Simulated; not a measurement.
**Run report: FeCo, elastic-constant calculation (part 1 of 2)**

The run: elastic-constant calculation of FeCo (Pm-3m, 2 atoms in the cell). Method and program: DFT, LDA, PAW with the program's default frozen-core files, scalar-relativistic; elastic constants from stresses of strained cells, spin-polarised.

The structure derives from an entry of the Crystallography Open Database. It belongs to a series of runs on one base structure; here: ions clamped, PAW files. Figures and captions count atoms from 1; the log counts them from 0 in places.

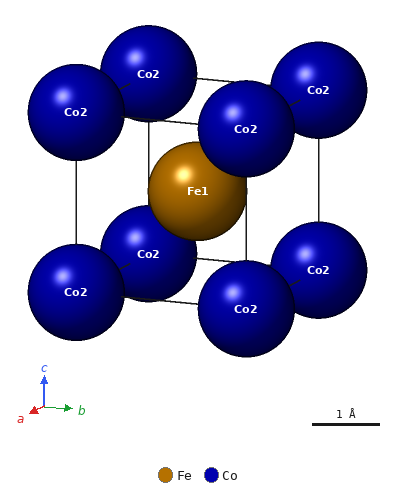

**Figure 1.** The input geometry (spheres-only view of the cell of the calculation, seen slightly off an axis; atoms are numbered from 1 in the order of the input).

### Input file
```yaml
crystal:
  lattice:
    - [2.76461948256, 0.0, 0.0]
    - [0.0, 2.76461948256, 0.0]
    - [0.0, 0.0, 2.76461948256]
  atoms:
    - { symbol: Fe, position: [0.5, 0.5, 0.5], spin: 2.6 }
    - { symbol: Co, position: [0.0, 0.0, 0.0], spin: 1.7 }
magnetization:
  spin_polarized: true
kpoints:
  mp_grid: { grid: [16, 16, 16] }
scf:
  occupations: { method: fermi_dirac, width: 0.08 }
hamiltonian:
  xc: lda
  pseudopotentials: { kind: paw }
elastic:
  mode: clamped_ion
  stencil: two_point
  amplitude: 0.005
```

Run on 2 threads of AMD EPYC (Zen 3), 128 GiB of memory available, shared host.

Run as:
```bash
dft run input.yaml --threads 2 --pin off --max-ram 6144MiB --backend cpu --events-out ev --progress --plain --runs-dir out
```

### Log
```
Engine: dft, x86_64-unknown-linux-gnu
Pseudopotentials: kind: paw
Pseudopotential: Fe, paw, valence charge 16, recommended cutoff 420 eV (normal), Fe.paw
Pseudopotential: Co, paw, valence charge 17, recommended cutoff 420 eV (normal), Co.paw
Functional definition: SPW92
  exchange = slater_x
  correlation = pw_c
Crystal: 2 atoms, lattice volume = 21.130 Å³
Basis set: ecut = 420 eV, 437 PW (Γ)
Bands: 23, of which v1, the nominal top of the filled ones, is band 17 counted from 1 (16 counted from 0)
Symmetry: 48 space group operations
Space group: Pm-3m (ITA 221), of the structure as read, at distance tolerance 2.8e-5 Å
Magnetic group: BNS 221.92 (UNI 1594), of the structure as read, at distance tolerance 2.8e-5 Å
k-points: 165 of 4096
Non-local potential: Fe, projectors of the file, l = 0: 3, l = 1: 2, l = 2: 3, l = 3: 1
Non-local potential: Co, projectors of the file, l = 0: 3, l = 1: 2, l = 2: 3, l = 3: 1
PAW form: soft (Blöchl's): semilocal exchange-correlation on the pseudo side does not see the compensation charge
PAW frozen core: Fe, regenerated for the run's functional, and the local potential with it (the file was generated under x = pbe(κ = 0.804, μ = 0.2195149727645171), c = pbe(β = 0.06672455060314922))
PAW frozen core: Co, regenerated for the run's functional, and the local potential with it (the file was generated under x = pbe(κ = 0.804, μ = 0.2195149727645171), c = pbe(β = 0.06672455060314922))
PAW one-centre angular grid: Fe, 590 points (default); XC on 64 Gauss nodes
PAW one-centre angular grid: Co, 590 points (default); XC on 64 Gauss nodes
Initial density: superposition of atomic densities (chi_scale 0.1, normalization cell)
Starting moments: Σ|m| = 4.3 μB on 2 of 2 sites
Initial wavefunctions: pseudopotential atomic-orbital guess
Functional: x = slater, c = lda
SCF 1 converged in 12 iterations: F = -9482.681174 eV  dr2 = 1.22e-8
  greatest PAW one-centre occupation: 1.003 electrons in one spin orbital (limit 2), on the Fe atom at site 0 (counted from 0), in its partial waves of l = 1
a single point of the input's cell can leave the moments in the input for a lower state (scf.lower_state_search): this run first made a single point of its cell. This run's own SCFs start from the density of the state that the single point found, with the moments in the input. The single point stayed on the moments in the input.
Initial density: read from a saved state, or passed on in memory by an earlier SCF of this step, an earlier step, the calling program or the single point that the run made first
Stability of the state it starts from, as read at its close in the collinear treatment: not read negative (Ritz values of 1 − χ₀K, real part plus size of imaginary part, from 0.83 to 1.0, by its mixing steps under the symmetry group of the SCF that read it); its run was given moments
Starting moments: Σ|m| = 4.3 μB on 2 of 2 sites; this step starts from the density that it was given
iter 1 solved again at ethr=2.47e-9 eV; its pass at ethr=3.10e-3 eV (dr2=8.15e-7 eV) is discarded
SCF iter   1: F=—  HF=-9482.681174 eV  |F-HF|=—  |Δ(HF+E_count)|=         —  Δρ=1.70e-6 (↑1.70e-6 ↓1.69e-6)  dr2=1.48e-9  dr2_m=2.64e-11  M=4.309 μB ∫|m|=4.435 μB  β_m=0.65  ethr=2.47e-9  ⟨swp⟩=4.4  Hψ=56570  notcnv=1
preconditioner: auto → none  [metal: Δε(μ)=0.002 eV  Ē_g=9.523 eV  σ=0.080 eV  W_gap=0.01  n_scr=0 (ndim 8)  ℏωp=33.3 eV  f_vac=0.000  D(μ)=1.70/eV (n_scr^D=18)]
SCF iter   2: F=—  HF=-9482.681174 eV  |F-HF|=—  |Δ(HF+E_count)|=   4.52e-8  Δρ=1.98e-6 (↑1.98e-6 ↓7.24e-7)  dr2=6.10e-10  dr2_m=1.10e-10  M=4.309 μB ∫|m|=4.435 μB  β_m=0.36  ethr=4.49e-12  ⟨swp⟩=2.4  Hψ=13501  notcnv=2
SCF iter   3: F=—  HF=-9482.681174 eV  |F-HF|=—  |Δ(HF+E_count)|=  1.02e-10  Δρ=6.78e-7 (↑2.86e-7 ↓6.78e-7)  dr2=8.47e-11  dr2_m=2.74e-11  M=4.309 μB ∫|m|=4.435 μB  β_m=0.67  ethr=1.85e-12  ⟨swp⟩=2.5  Hψ=12867  notcnv=2
SCF iter   4: F=—  HF=-9482.681174 eV  |F-HF|=—  |Δ(HF+E_count)|=   2.56e-9  Δρ=6.79e-7 (↑6.79e-7 ↓2.05e-7)  dr2=8.19e-11  dr2_m=1.78e-11  M=4.309 μB ∫|m|=4.435 μB  β_m=0.55  ethr=2.57e-13 (applied; sched 1.00e-12)  ⟨swp⟩=2.1  Hψ=13359  notcnv=0
SCF iter   5: F=—  HF=-9482.681174 eV  |F-HF|=—  |Δ(HF+E_count)|=  1.27e-11  Δρ=2.15e-7 (↑1.31e-7 ↓2.15e-7)  dr2=4.54e-12  dr2_m=4.83e-12  M=4.309 μB ∫|m|=4.435 μB  β_m=0.62  ethr=2.48e-13 (applied; sched 1.00e-12)  ⟨swp⟩=2.3  Hψ=11883  notcnv=0
SCF iter   6: F=—  HF=-9482.681174 eV  |F-HF|=—  |Δ(HF+E_count)|=  7.28e-12  Δρ=9.81e-8 (↑9.81e-8 ↓5.14e-8)  dr2=2.31e-13  dr2_m=1.06e-12  M=4.309 μB ∫|m|=4.435 μB  β_m=0.77  ethr=1.38e-14 (applied; sched 1.00e-12)  ⟨swp⟩=2.0  Hψ=12785  notcnv=0
SCF iter   7: F=—  HF=-9482.681174 eV  |F-HF|=—  |Δ(HF+E_count)|=  1.82e-12  Δρ=2.90e-8 (↑2.90e-8 ↓1.85e-8)  dr2=1.13e-13  dr2_m=6.86e-14  M=4.309 μB ∫|m|=4.435 μB  β_m=0.88  ethr=6.99e-16 (applied; sched 1.00e-12)  ⟨swp⟩=2.0  Hψ=12622  notcnv=0
SCF iter   8: F=—  HF=-9482.681174 eV  |F-HF|=—  |Δ(HF+E_count)|=    0.00e0  Δρ=1.22e-8 (↑1.18e-8 ↓1.22e-8)  dr2=1.66e-14  dr2_m=2.14e-14  M=4.309 μB ∫|m|=4.435 μB  β_m=0.94  ethr=3.41e-16 (applied; sched 1.00e-12)  ⟨swp⟩=2.0  Hψ=13146  notcnv=0
SCF iter   9: F=—  HF=-9482.681174 eV  |F-HF|=—  |Δ(HF+E_count)|=  1.82e-12  Δρ=6.48e-9 (↑6.48e-9 ↓6.19e-9)  dr2=8.78e-15  dr2_m=4.49e-15  M=4.309 μB ∫|m|=4.435 μB  β_m=0.97  ethr=3.03e-16 (applied; sched 1.00e-12)  ⟨swp⟩=1.6  Hψ=8288  notcnv=0
SCF iter  10: F=-9482.681174 eV  HF=-9482.681174 eV  |F-HF|=1.82e-12  |Δ(HF+E_count)|=  3.64e-12  Δρ=8.57e-9 (↑1.64e-9 ↓8.57e-9)  dr2=2.06e-14  dr2_m=2.35e-15  M=4.309 μB ∫|m|=4.435 μB  ethr=1.00e-12  ⟨swp⟩=2.5  Hψ=22934  notcnv=0
SCF 2 converged in 10 iterations: F = -9482.681174 eV  dr2 = 2.06e-14
Crystal: 2 atoms, lattice volume = 21.025 Å³
Symmetry: 16 space group operations
k-points: 405 of 4096
Initial density: handed on by an earlier stage of this run
Initial wavefunctions: those handed on with the density
iter 1 solved again at ethr=5.03e-7 eV; its pass at ethr=3.10e-3 eV (dr2=1.66e-4 eV) is discarded
SCF iter   1: F=—  HF=-9482.680689 eV  |F-HF|=—  |Δ(HF+E_count)|=         —  Δρ=8.96e-4 (↑8.96e-4 ↓8.03e-4)  dr2=2.10e-4  dr2_m=6.12e-5  M=4.303 μB ∫|m|=4.427 μB  β_m=0.30  ethr=5.03e-7  ⟨swp⟩=2.3  Hψ=90588  notcnv=0  defer=127
preconditioner: auto → none  [metal: Δε(μ)=0.000 eV  Ē_g=9.563 eV  σ=0.080 eV  W_gap=0.00  n_scr=6 (ndim 8)  ℏωp=33.4 eV  f_vac=0.000  D(μ)=1.71/eV (n_scr^D=18)]
SCF iter   2: F=—  HF=-9482.680685 eV  |F-HF|=—  |Δ(HF+E_count)|=   4.52e-6  Δρ=1.17e-3 (↑6.06e-4 ↓1.17e-3)  dr2=4.37e-4  dr2_m=3.47e-5  M=4.302 μB ∫|m|=4.426 μB  β_m=0.26  ethr=5.03e-7  ⟨swp⟩=2.4  Hψ=29177  notcnv=0  defer=127
SCF iter   3: F=—  HF=-9482.680721 eV  |F-HF|=—  |Δ(HF+E_count)|=   3.58e-5  Δρ=2.10e-3 (↑5.14e-4 ↓2.10e-3)  dr2=1.20e-3  dr2_m=1.42e-4  M=4.301 μB ∫|m|=4.426 μB  β_m=0.18  ethr=5.03e-7  ⟨swp⟩=2.2  Hψ=25370  notcnv=0  defer=127  recentre
SCF iter   4: F=—  HF=-9482.680657 eV  |F-HF|=—  |Δ(HF+E_count)|=   6.38e-5  Δρ=3.69e-4 (↑2.61e-4 ↓3.69e-4)  dr2=1.10e-5  dr2_m=1.35e-5  M=4.301 μB ∫|m|=4.425 μB  β_m=0.09  ethr=5.03e-7  ⟨swp⟩=1.8  Hψ=20712  notcnv=0  defer=127
SCF iter   5: F=—  HF=-9482.680662 eV  |F-HF|=—  |Δ(HF+E_count)|=   4.81e-6  Δρ=2.46e-4 (↑2.00e-4 ↓2.46e-4)  dr2=1.29e-6  dr2_m=8.60e-6  M=4.301 μB ∫|m|=4.425 μB  β_m=0.29  ethr=3.33e-8  ⟨swp⟩=2.0  Hψ=24252  notcnv=0  defer=127
SCF iter   6: F=—  HF=-9482.680667 eV  |F-HF|=—  |Δ(HF+E_count)|=   5.58e-6  Δρ=1.23e-4 (↑4.74e-5 ↓1.23e-4)  dr2=2.33e-6  dr2_m=1.00e-6  M=4.300 μB ∫|m|=4.424 μB  β_m=0.40  ethr=3.91e-9  ⟨swp⟩=2.0  Hψ=32046  notcnv=0  defer=127
SCF iter   7: F=—  HF=-9482.680667 eV  |F-HF|=—  |Δ(HF+E_count)|=   1.80e-8  Δρ=1.86e-5 (↑1.09e-5 ↓1.86e-5)  dr2=2.36e-8  dr2_m=2.60e-8  M=4.300 μB ∫|m|=4.424 μB  β_m=0.68  ethr=3.91e-9  ⟨swp⟩=1.1  Hψ=18570  notcnv=0  defer=127
SCF iter   8: F=—  HF=-9482.680667 eV  |F-HF|=—  |Δ(HF+E_count)|=   2.38e-8  Δρ=2.69e-5 (↑7.79e-6 ↓2.69e-5)  dr2=1.72e-7  dr2_m=2.34e-8  M=4.300 μB ∫|m|=4.424 μB  β_m=0.68  ethr=7.16e-11  ⟨swp⟩=2.0  Hψ=25295  notcnv=0  defer=127
SCF iter   9: F=—  HF=-9482.680667 eV  |F-HF|=—  |Δ(HF+E_count)|=   8.40e-9  Δρ=6.98e-6 (↑1.32e-6 ↓6.98e-6)  dr2=1.28e-8  dr2_m=1.56e-9  M=4.300 μB ∫|m|=4.424 μB  β_m=0.73  ethr=7.16e-11  ⟨swp⟩=2.3  Hψ=25056  notcnv=0  defer=127
SCF iter  10: F=—  HF=-9482.680667 eV  |F-HF|=—  |Δ(HF+E_count)|=  6.44e-10  Δρ=1.45e-6 (↑2.54e-7 ↓1.45e-6)  dr2=5.08e-10  dr2_m=8.07e-11  M=4.300 μB ∫|m|=4.424 μB  β_m=0.86  ethr=3.88e-11  ⟨swp⟩=1.0  Hψ=18451  notcnv=0  defer=127
SCF iter  11: F=—  HF=-9482.680667 eV  |F-HF|=—  |Δ(HF+E_count)|=  1.82e-11  Δρ=2.20e-7 (↑3.64e-8 ↓2.20e-7)  dr2=1.19e-11  dr2_m=1.82e-12  M=4.300 μB ∫|m|=4.424 μB  β_m=0.78  ethr=1.54e-12  ⟨swp⟩=1.0  Hψ=18501  notcnv=0  defer=127
SCF iter  12: F=—  HF=-9482.680667 eV  |F-HF|=—  |Δ(HF+E_count)|=    0.00e0  Δρ=1.23e-7 (↑3.09e-8 ↓1.23e-7)  dr2=4.24e-12  dr2_m=4.55e-13  M=4.300 μB ∫|m|=4.424 μB  β_m=0.70  ethr=3.60e-14 (applied; sched 1.00e-12)  ⟨swp⟩=1.2  Hψ=18793  notcnv=0  defer=177
SCF iter  13: F=-9482.680667 eV  HF=-9482.680667 eV  |F-HF|=1.82e-12  |Δ(HF+E_count)|=  1.82e-12  Δρ=1.40e-8 (↑8.02e-9 ↓1.40e-8)  dr2=4.53e-14  dr2_m=5.21e-15  M=4.300 μB ∫|m|=4.424 μB  ethr=1.00e-12  ⟨swp⟩=3.1  Hψ=64186  notcnv=0
SCF 3 converged in 13 iterations: F = -9482.680667 eV  dr2 = 4.53e-14
Crystal: 2 atoms, lattice volume = 21.236 Å³
iter 1 solved again at ethr=4.06e-9 eV; its pass at ethr=3.10e-3 eV (dr2=1.34e-6 eV) is discarded
SCF iter   1: F=—  HF=-9482.680639 eV  |F-HF|=—  |Δ(HF+E_count)|=         —  Δρ=3.99e-4 (↑3.99e-4 ↓1.66e-4)  dr2=1.34e-6  dr2_m=3.53e-6  M=4.317 μB ∫|m|=4.445 μB  β_m=0.30  ethr=4.06e-9  ⟨swp⟩=2.0  Hψ=84471  notcnv=0  defer=91
preconditioner: auto → none  [metal: Δε(μ)=0.003 eV  Ē_g=9.483 eV  σ=0.080 eV  W_gap=0.01  n_scr=6 (ndim 8)  ℏωp=33.2 eV  f_vac=0.000  D(μ)=1.69/eV (n_scr^D=18)]
SCF iter   2: F=—  HF=-9482.680653 eV  |F-HF|=—  |Δ(HF+E_count)|=   1.39e-5  Δρ=2.79e-4 (↑2.79e-4 ↓1.18e-4)  dr2=6.63e-7  dr2_m=1.78e-6  M=4.317 μB ∫|m|=4.444 μB  β_m=0.65  ethr=4.05e-9  ⟨swp⟩=1.0  Hψ=18455  notcnv=0  defer=91
SCF iter   3: F=—  HF=-9482.680667 eV  |F-HF|=—  |Δ(HF+E_count)|=   1.43e-5  Δρ=2.28e-4 (↑7.27e-5 ↓2.28e-4)  dr2=1.68e-5  dr2_m=1.20e-6  M=4.317 μB ∫|m|=4.444 μB  β_m=0.36  ethr=2.01e-9  ⟨swp⟩=2.2  Hψ=26107  notcnv=0  defer=91  recentre
SCF iter   4: F=—  HF=-9482.680666 eV  |F-HF|=—  |Δ(HF+E_count)|=   9.15e-7  Δρ=1.36e-5 (↑9.50e-6 ↓1.36e-5)  dr2=2.56e-8  dr2_m=1.47e-8  M=4.317 μB ∫|m|=4.444 μB  β_m=0.54  ethr=2.01e-9  ⟨swp⟩=2.2  Hψ=25637  notcnv=0  defer=91
SCF iter   5: F=—  HF=-9482.680666 eV  |F-HF|=—  |Δ(HF+E_count)|=   7.26e-9  Δρ=8.15e-6 (↑8.15e-6 ↓4.81e-6)  dr2=1.02e-8  dr2_m=4.43e-9  M=4.317 μB ∫|m|=4.444 μB  β_m=0.63  ethr=7.75e-11  ⟨swp⟩=2.0  Hψ=23893  notcnv=0  defer=91
SCF iter   6: F=—  HF=-9482.680666 eV  |F-HF|=—  |Δ(HF+E_count)|=   3.83e-9  Δρ=5.75e-6 (↑3.34e-6 ↓5.75e-6)  dr2=9.22e-9  dr2_m=4.53e-10  M=4.317 μB ∫|m|=4.444 μB  β_m=0.50  ethr=3.10e-11  ⟨swp⟩=2.2  Hψ=29390  notcnv=0  defer=91
SCF iter   7: F=—  HF=-9482.680666 eV  |F-HF|=—  |Δ(HF+E_count)|=   1.80e-9  Δρ=1.84e-6 (↑4.45e-7 ↓1.84e-6)  dr2=8.25e-10  dr2_m=1.30e-10  M=4.317 μB ∫|m|=4.444 μB  β_m=0.62  ethr=2.80e-11  ⟨swp⟩=2.2  Hψ=25725  notcnv=0  defer=91
SCF iter   8: F=—  HF=-9482.680666 eV  |F-HF|=—  |Δ(HF+E_count)|=  3.09e-11  Δρ=6.72e-7 (↑1.25e-7 ↓6.72e-7)  dr2=1.01e-10  dr2_m=1.67e-11  M=4.317 μB ∫|m|=4.444 μB  β_m=0.77  ethr=2.50e-12  ⟨swp⟩=1.0  Hψ=18464  notcnv=0  defer=91
SCF iter   9: F=—  HF=-9482.680666 eV  |F-HF|=—  |Δ(HF+E_count)|=  5.46e-12  Δρ=1.10e-7 (↑1.68e-8 ↓1.10e-7)  dr2=2.36e-12  dr2_m=6.88e-13  M=4.317 μB ∫|m|=4.444 μB  β_m=0.84  ethr=3.06e-13 (applied; sched 1.00e-12)  ⟨swp⟩=1.0  Hψ=18471  notcnv=0  defer=172
SCF iter  10: F=—  HF=-9482.680666 eV  |F-HF|=—  |Δ(HF+E_count)|=  1.82e-12  Δρ=3.90e-8 (↑1.49e-8 ↓3.90e-8)  dr2=4.57e-13  dr2_m=5.14e-14  M=4.317 μB ∫|m|=4.444 μB  β_m=0.89  ethr=7.14e-15 (applied; sched 1.00e-12)  ⟨swp⟩=1.1  Hψ=18726  notcnv=0  defer=175
SCF iter  11: F=—  HF=-9482.680666 eV  |F-HF|=—  |Δ(HF+E_count)|=    0.00e0  Δρ=2.04e-8 (↑8.16e-9 ↓2.04e-8)  dr2=1.35e-13  dr2_m=8.19e-15  M=4.317 μB ∫|m|=4.444 μB  β_m=0.72  ethr=1.00e-12  ⟨swp⟩=3.7  Hψ=51899  notcnv=0
SCF iter  12: F=-9482.680666 eV  HF=-9482.680666 eV  |F-HF|=0.00e0  |Δ(HF+E_count)|=  1.82e-12  Δρ=9.54e-10 (↑9.54e-10 ↓7.27e-10)  dr2=3.14e-16  dr2_m=3.12e-17  M=4.317 μB ∫|m|=4.444 μB  ethr=1.00e-12  ⟨swp⟩=3.0  Hψ=45492  notcnv=0
SCF 4 converged in 12 iterations: F = -9482.680666 eV  dr2 = 3.14e-16
Symmetry: 8 space group operations
k-points: 657 of 4096
iter 1 solved again at ethr=4.50e-8 eV; its pass at ethr=3.10e-3 eV (dr2=1.49e-5 eV) is discarded
```

Time and hardware: the LDA elastic-constant run behind this (2 atoms in its input) took 63 s on 2 threads of AMD EPYC 7R43 (Zen 3). The machine was shared, so the time is rough. The program was a development build.
